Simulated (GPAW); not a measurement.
# X-ray absorption near the C K edge of SiC

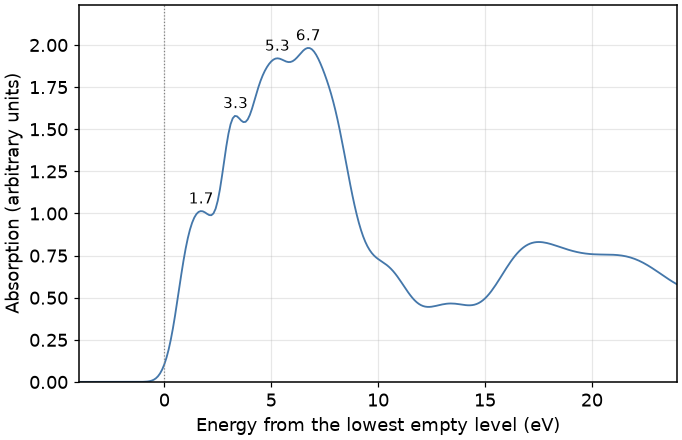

Moissanite (SiC) (space group P6₃mc, No. 186), with a = 3.076 Å and c = 5.048 Å. The nearest neighbours of the C atom in question are four Si at 1.87 to 1.94 Å. The C K edge was computed with LDA in GPAW, from dipole transitions into the empty bands. One of the 16 atoms of the repeated cell carries a full core hole. The lines are broadened by a Gaussian of 0.9 eV full width that widens to 3.5 eV at 25 eV.

The strongest maximum lies 6.7 eV above the lowest empty level, with others at 1.7 eV, 3.3 eV, 5.3 eV and 17.5 eV (51 %, 80 %, 97 % and 42 % of its height). The holes repeat every 5.9 Å, close enough that they may still act on each other.

Wall times of the underlying runs (GPAW, LDA, SiC, cutoff 430 eV), all on 4 MPI ranks of Arm Neoverse V1, shared host:

| run | atoms | k-mesh | spectrum's k-mesh | empty bands | core hole | wall time |
| --- | --- | --- | --- | --- | --- | --- |
| SCF | 4 | 9×9×5 | – | – | – | 6.1 s |
| core-level spectrum | 16 | 4×4×4 | 5×5×5 | 101 | FCH | 3.2 min |
